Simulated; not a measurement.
Run report: TaF5, field-gradient calculation (part 1 of 2)

TaF5 (C2/m, 24 atoms in the cell), computed with DFT, r2SCAN, plane-wave PAW, default files, scalar-relativistic, no spin polarisation.

The structure derives from an entry of the Crystallography Open Database. It belongs to a series of runs on one base structure; here: functional r2SCAN. Figures and captions count atoms from 1; the log counts them from 0 in places.

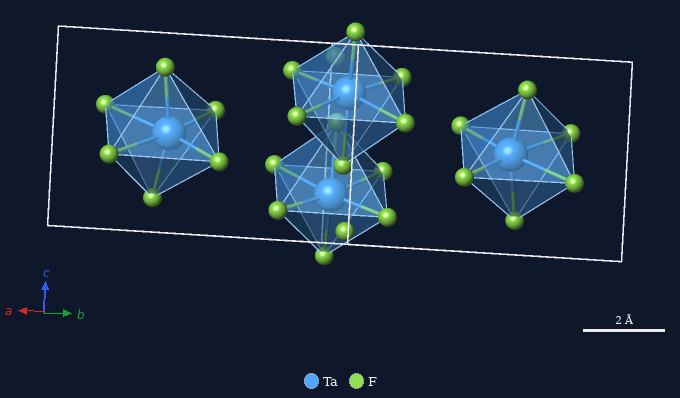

**Figure 1.** The input geometry (polyhedral view of the cell of the calculation, seen at an oblique angle; polyhedra are completed across the faces of the cell).

## Summary

| quantity | value |
| --- | --- |
| outcome | converged |
| space group (tolerance 0.01 Å) | C2/m (12) |
| electrons treated | 192 |
| free energy | −55997.4982 eV |
| Fermi energy | 3.391 eV |
| gap on the k-point mesh | 6.42 eV |
| pressure | 2.59 GPa |
| field gradient V_zz (10²¹ V/m²) | Ta −26.69, Ta −26.69, Ta −38.16, Ta −38.16, F 4.34, F 4.34, F 4.52, F 4.52 (the first 8 of 24 sites) |
| largest force (length of the vector) | 1.442 eV/Å |
| hardware | 4 threads of Arm Neoverse V2, 24 GiB of memory available, shared host |
| wall time | 35 s (CPU time 2.2 min) |
| peak memory | 2.2 GiB |

## Remarks

The program warns: the field gradients leave out spin–orbit coupling. Spin–orbit coupling is left out, which matters for Ta.

## Input
```yaml
crystal:
  lattice:
    - [4.7731, -7.1839, 0.0]
    - [4.7731, 7.1839, 0.0]
    - [-0.6189414497, 0.0, 4.9790776497]
  atoms:
    - { symbol: Ta, position: [0.25891, 0.25891, 0.24359] }
    - { symbol: Ta, position: [0.74109, 0.74109, 0.75641] }
    - { symbol: Ta, position: [0.79763, 0.20237, 0.5] }
    - { symbol: Ta, position: [0.20237, 0.79763, 0.5] }
    - { symbol: F, position: [0.3372, 0.3372, 0.606] }
    - { symbol: F, position: [0.6628, 0.6628, 0.394] }
    - { symbol: F, position: [0.1299, 0.1299, 0.936] }
    - { symbol: F, position: [0.8701, 0.8701, 0.064] }
    - { symbol: F, position: [0.8345, 0.4073, 0.372] }
    - { symbol: F, position: [0.5927, 0.1655, 0.628] }
    - { symbol: F, position: [0.1655, 0.5927, 0.628] }
    - { symbol: F, position: [0.4073, 0.8345, 0.372] }
    - { symbol: F, position: [0.0265, 0.2155, 0.3761] }
    - { symbol: F, position: [0.7845, 0.9735, 0.6239] }
    - { symbol: F, position: [0.9735, 0.7845, 0.6239] }
    - { symbol: F, position: [0.2155, 0.0265, 0.3761] }
    - { symbol: F, position: [0.2681, 0.4591, 0.148] }
    - { symbol: F, position: [0.5409, 0.7319, 0.852] }
    - { symbol: F, position: [0.7319, 0.5409, 0.852] }
    - { symbol: F, position: [0.4591, 0.2681, 0.148] }
    - { symbol: F, position: [0.9254, 0.2942, 0.828] }
    - { symbol: F, position: [0.7058, 0.0746, 0.172] }
    - { symbol: F, position: [0.0746, 0.7058, 0.172] }
    - { symbol: F, position: [0.2942, 0.9254, 0.828] }
kpoints:
  mp_grid: { grid: [3, 3, 5] }
scf:
  occupations: { method: fermi_dirac, width: 0.01 }
hamiltonian:
  xc: r2scan
  pseudopotentials: { kind: paw }
output:
  forces: true
  stress: true
  populations: true
  efg: { quadrupole_moments_barn: { Ta: 3.17 }, contact_densities: true }
```

Run as:
```bash
dft run input.yaml --threads 4 --pin off --max-ram 8192MiB --backend cpu --events-out ev --progress --plain --runs-dir out
```

## Output
```
Ta: output.efg is read without spin–orbit coupling, which moves field gradients at and beside such atoms by some per cent and up to a factor of two; PAW files take it under magnetization.noncollinear and magnetization.spin_orbit
Engine: dft, aarch64-unknown-linux-gnu
Pseudopotentials: kind: paw
Pseudopotential: Ta, paw, valence charge 13, recommended cutoff 500 eV (meta_gga), Ta.paw
Pseudopotential: F, paw, valence charge 7, recommended cutoff 500 eV (meta_gga), F.paw
Functional definition: r2SCAN
  parameter k0 = 0.174
  parameter k1 = 0.065
  parameter a1 = 4.9479
  exchange = r2scan_x(k0 = k0, k1 = k1, a1 = a1)
  correlation = r2scan_c
Crystal: 24 atoms, lattice volume = 341.460 Å³
Basis set: ecut = 500 eV, 8683 PW (Γ), exchange–correlation on 256×256×160 points (64 copies of the dense FFT grid, shifted against one another)
Bands: 120, of which v1, the nominal top of the filled ones, is band 96 counted from 1 (95 counted from 0)
Symmetry: 4 space group operations
Space group: C2/m (ITA 12), of the structure as read, at distance tolerance 7.0e-5 Å
k-points: 16 of 45
Non-local potential: Ta, projectors of the file, l = 0: 3, l = 1: 2, l = 2: 2, l = 3: 1
Non-local potential: F, projectors of the file, l = 0: 2, l = 1: 2, l = 2: 1
PAW form: soft (Blöchl's): semilocal exchange-correlation on the pseudo side does not see the compensation charge
PAW frozen core: Ta, regenerated for the run's functional (the file was generated under x = pbe(κ = 0.804, μ = 0.2195149727645171), c = pbe(β = 0.06672455060314922))
PAW frozen core: F, regenerated for the run's functional (the file was generated under x = pbe(κ = 0.804, μ = 0.2195149727645171), c = pbe(β = 0.06672455060314922))
PAW one-centre angular grid: Ta, 590 points (default); XC on 160 Gauss nodes
PAW one-centre angular grid: F, 302 points (default); XC on 160 Gauss nodes
Initial density: superposition of atomic densities (neutral atoms: chi_scale 0, normalization atom), corrected by the library's trained network
Initial wavefunctions: pseudopotential atomic-orbital guess
Functional: x = r2scan, c = r2scan; τ floored in thin density (d = 2e-4 eV/Å³)
SCF iter   1: F=—  HF=-55997.375346 eV  |F-HF|=—  |Δ(HF+E_count)|=         —  Δρ=1.15e-2  dr2=5.38e-1  dr2_τ=1.13e0  ethr=1.77e-3  ⟨swp⟩=6.0  Hψ=6782  notcnv=0  defer=145
preconditioner: auto → Resta (q_TF=auto, 2.479 Å⁻¹)  ε∞=3.4  [insulator: Δε(μ)=6.806 eV  Ē_g=16.344 eV  σ=0.010 eV  W_gap=1.00  n_scr=80 (ndim 8)  ℏωp=25.4 eV  f_vac=0.204  D(μ)=0.00/eV (n_scr^D=0)  ε∞_Penn≈3.4]
SCF iter   2: F=—  HF=-55997.494647 eV  |F-HF|=—  |Δ(HF+E_count)|=   1.19e-1  Δρ=5.39e-3  dr2=2.85e-2  dr2_τ=2.34e-2  ethr=2.80e-4  ⟨swp⟩=3.0  Hψ=3621  notcnv=0  defer=259
SCF iter   3: F=—  HF=-55997.498517 eV  |F-HF|=—  |Δ(HF+E_count)|=   3.87e-3  Δρ=2.27e-3  dr2=9.33e-3  dr2_τ=1.62e-3  ethr=1.48e-5  ⟨swp⟩=2.0  Hψ=2954  notcnv=0  defer=259
SCF iter   4: F=—  HF=-55997.497891 eV  |F-HF|=—  |Δ(HF+E_count)|=   6.25e-4  Δρ=3.65e-4  dr2=3.35e-4  dr2_τ=4.56e-5  ethr=4.86e-6  ⟨swp⟩=3.0  Hψ=2775  notcnv=0  defer=259
SCF iter   5: F=—  HF=-55997.497881 eV  |F-HF|=—  |Δ(HF+E_count)|=   9.98e-6  Δρ=1.42e-4  dr2=5.19e-5  dr2_τ=7.71e-6  ethr=1.75e-7  ⟨swp⟩=2.2  Hψ=2927  notcnv=0  defer=259
SCF iter   6: F=—  HF=-55997.498227 eV  |F-HF|=—  |Δ(HF+E_count)|=   3.46e-4  Δρ=3.68e-5  dr2=6.03e-6  dr2_τ=5.49e-7  ethr=2.70e-8  ⟨swp⟩=2.0  Hψ=2754  notcnv=0  defer=259
SCF iter   7: F=—  HF=-55997.498229 eV  |F-HF|=—  |Δ(HF+E_count)|=   1.78e-6  Δρ=2.58e-5  dr2=1.59e-6  dr2_τ=1.60e-7  ethr=3.14e-9  ⟨swp⟩=2.0  Hψ=2780  notcnv=0  defer=259
SCF iter   8: F=—  HF=-55997.498229 eV  |F-HF|=—  |Δ(HF+E_count)|=   2.09e-8  Δρ=6.41e-6  dr2=1.64e-7  dr2_τ=1.42e-8  ethr=8.30e-10  ⟨swp⟩=2.0  Hψ=2941  notcnv=0  defer=259
SCF iter   9: F=-55997.498229 eV  HF=-55997.498229 eV  |F-HF|=6.79e-9  |Δ(HF+E_count)|=   4.07e-8  Δρ=1.62e-6  dr2=7.84e-9  dr2_τ=1.08e-9  ethr=5.21e-11  ⟨swp⟩=11.1  Hψ=8062  notcnv=0
SCF 1 converged in 9 iterations: F = -55997.498229 eV  dr2 = 7.84e-9
  greatest PAW one-centre occupation: 0.998 electrons in one spin orbital (limit 2), on the Ta atom at site 1 (counted from 0), in its partial waves of l = 0
```

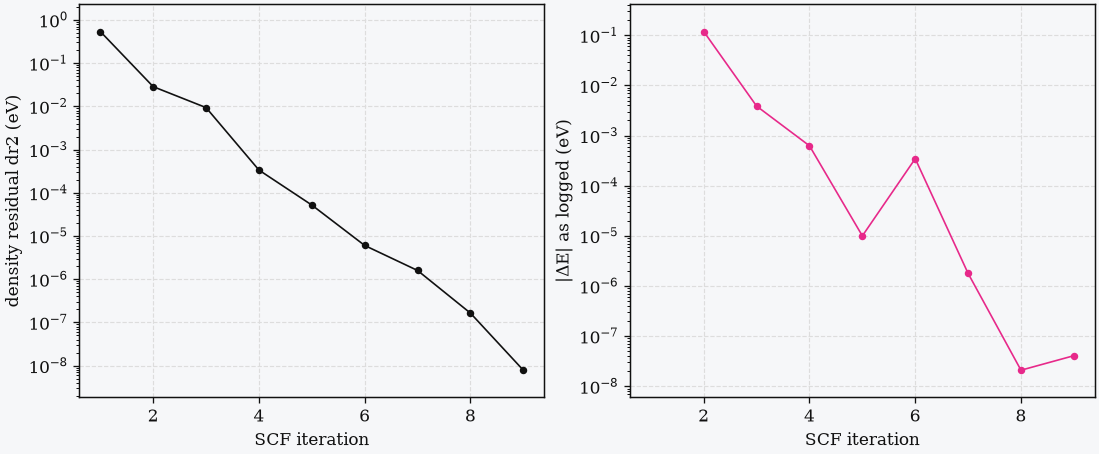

**Figure 2.** Convergence of the self-consistent field: density residual dr2 and size of the energy change against the SCF iteration. The residual falls at every step.

```
SCF converged after 9 iterations
Free energy (F): -55997.498229 eV
Harris-Foulkes:  -55997.498229 eV  (|F-HF|=6.79e-9)
Internal energy: -55997.498229 eV  (E = F + TS)
E sigma→0 (E₀):  -55997.498229 eV
Fermi energy:    3.391393 eV
--- Per-component energies (eV) ---
  E_band       = -2393.059700
  E_kinetic    = 5598.574084
  E_local      = -18427.092837  (includes V_loc(G=0)·N_el)
  E_nonlocal   = 1512.455614
  E_hartree    = 6884.176368
  E_xc         = -2389.638479
  E_vxc        = -3194.951799  (∫ρ·V_xc dr)
  E_paw        = -37751.245254  (= ΣΔE_a)
  E_vpaw       = -1867.304168  (= ΣTr[D̂ρ^β])
  E_aug_tail   = 0.021417  (compensation charges beyond the density's cutoff)
  E_vtau       = 216.885934  (kinetic-family band-sum trace: ∫τ·v_τ [+ j·A + Jᵃ·Aᵃ] dr)
  E_ewald      = -11421.096190
  E_core_change = -3.652952  (= ΣΔE_core)
  E_smearing   = -0.000000  (= −TS)
  E_closure    = 0.000000  (closes the sum)
  Σ components = -55997.498229   (vs F -55997.498229, Δ=0.00e0)
--- Forces (eV/Å), atoms counted from 1 ---
  atom   1  Ta    -1.20326744     0.00000000     0.68504894
  atom   2  Ta     1.20326744     0.00000000    -0.68504894
  atom   3  Ta     0.00000000     0.10114952     0.00000000
  atom   4  Ta     0.00000000    -0.10114952     0.00000000
  atom   5  F      0.11441161     0.00000000     0.04189185
  atom   6  F     -0.11441161     0.00000000    -0.04189185
  atom   7  F     -0.18148190     0.00000000    -0.27997042
  atom   8  F      0.18148190     0.00000000     0.27997042
  atom   9  F     -0.10540622    -0.01833841     0.03709003
  atom  10  F      0.10540622    -0.01833841    -0.03709003
  atom  11  F      0.10540622     0.01833841    -0.03709003
  atom  12  F     -0.10540622     0.01833841     0.03709003
  atom  13  F     -0.28044470     0.26429608     0.15735163
  atom  14  F      0.28044470     0.26429608    -0.15735163
  atom  15  F      0.28044470    -0.26429608    -0.15735163
  atom  16  F     -0.28044470    -0.26429608     0.15735163
  atom  17  F      0.91881948     1.05115808    -0.36104050
  atom  18  F     -0.91881948     1.05115808     0.36104050
  atom  19  F     -0.91881948    -1.05115808     0.36104050
  atom  20  F      0.91881948    -1.05115808    -0.36104050
  atom  21  F      0.10778516    -0.03957744     0.25864194
  atom  22  F     -0.10778516    -0.03957744    -0.25864194
  atom  23  F     -0.10778516     0.03957744    -0.25864194
  atom  24  F      0.10778516     0.03957744     0.25864194
  max |Σ_I F_I| component: 1.11e-16 eV/Å
--- Stress (GPa, compression-positive) ---
        2.764338       0.000000      -0.342465
        0.000000       3.325011       0.000000
       -0.342454       0.000000       1.689181
  P = ⅓ Tr σ = 2.5928 GPa (25.928 kbar)
--- PAW observables at the nuclei: V_zz in 10²¹ V/m², potentials from the cell's mean, atoms counted from 1 ---
  atom   1  Ta V_zz =   -26.685878   η = 0.5475   by run symmetry: allowed   C_q = -2045.4794 MHz
            electrostatic potential = -14479.818778 V   contact ρ = 8150771.080292 e/Å³
  atom   2  Ta V_zz =   -26.685878   η = 0.5475   by run symmetry: allowed   C_q = -2045.4794 MHz
            electrostatic potential = -14479.818778 V   contact ρ = 8150771.080292 e/Å³
  atom   3  Ta V_zz =   -38.158324   η = 0.2433   by run symmetry: allowed   C_q = -2924.8454 MHz
            electrostatic potential = -14479.467452 V   contact ρ = 8150759.903386 e/Å³
  atom   4  Ta V_zz =   -38.158324   η = 0.2433   by run symmetry: allowed   C_q = -2924.8454 MHz
            electrostatic potential = -14479.467452 V   contact ρ = 8150759.903386 e/Å³
  atom   5  F  V_zz =    +4.337535   η = 0.0636   by run symmetry: allowed
            electrostatic potential = -736.451288 V   contact ρ = 3121.501551 e/Å³
  atom   6  F  V_zz =    +4.337535   η = 0.0636   by run symmetry: allowed
            electrostatic potential = -736.451288 V   contact ρ = 3121.501551 e/Å³
  atom   7  F  V_zz =    +4.518459   η = 0.1884   by run symmetry: allowed
            electrostatic potential = -736.450563 V   contact ρ = 3121.751111 e/Å³
  atom   8  F  V_zz =    +4.518459   η = 0.1884   by run symmetry: allowed
            electrostatic potential = -736.450563 V   contact ρ = 3121.751111 e/Å³
  atom   9  F  V_zz =    +4.189531   η = 0.4744   by run symmetry: allowed
            electrostatic potential = -735.747956 V   contact ρ = 3122.050183 e/Å³
  atom  10  F  V_zz =    +4.189531   η = 0.4744   by run symmetry: allowed
            electrostatic potential = -735.747956 V   contact ρ = 3122.050183 e/Å³
  atom  11  F  V_zz =    +4.189531   η = 0.4744   by run symmetry: allowed
            electrostatic potential = -735.747956 V   contact ρ = 3122.050183 e/Å³
  atom  12  F  V_zz =    +4.189531   η = 0.4744   by run symmetry: allowed
            electrostatic potential = -735.747956 V   contact ρ = 3122.050183 e/Å³
  atom  13  F  V_zz =   +11.061496   η = 0.2912   by run symmetry: allowed
            electrostatic potential = -735.389674 V   contact ρ = 3119.469354 e/Å³
  atom  14  F  V_zz =   +11.061496   η = 0.2912   by run symmetry: allowed
            electrostatic potential = -735.389674 V   contact ρ = 3119.469354 e/Å³
  atom  15  F  V_zz =   +11.061496   η = 0.2912   by run symmetry: allowed
            electrostatic potential = -735.389674 V   contact ρ = 3119.469354 e/Å³
  atom  16  F  V_zz =   +11.061496   η = 0.2912   by run symmetry: allowed
            electrostatic potential = -735.389674 V   contact ρ = 3119.469354 e/Å³
  atom  17  F  V_zz =    +3.042338   η = 0.4749   by run symmetry: allowed
            electrostatic potential = -735.602252 V   contact ρ = 3122.060997 e/Å³
  atom  18  F  V_zz =    +3.042338   η = 0.4749   by run symmetry: allowed
            electrostatic potential = -735.602252 V   contact ρ = 3122.060997 e/Å³
  atom  19  F  V_zz =    +3.042338   η = 0.4749   by run symmetry: allowed
            electrostatic potential = -735.602252 V   contact ρ = 3122.060997 e/Å³
  atom  20  F  V_zz =    +3.042338   η = 0.4749   by run symmetry: allowed
            electrostatic potential = -735.602252 V   contact ρ = 3122.060997 e/Å³
  atom  21  F  V_zz =    +3.707241   η = 0.2244   by run symmetry: allowed
            electrostatic potential = -736.325751 V   contact ρ = 3121.761792 e/Å³
  atom  22  F  V_zz =    +3.707241   η = 0.2244   by run symmetry: allowed
            electrostatic potential = -736.325751 V   contact ρ = 3121.761792 e/Å³
  atom  23  F  V_zz =    +3.707241   η = 0.2244   by run symmetry: allowed
```
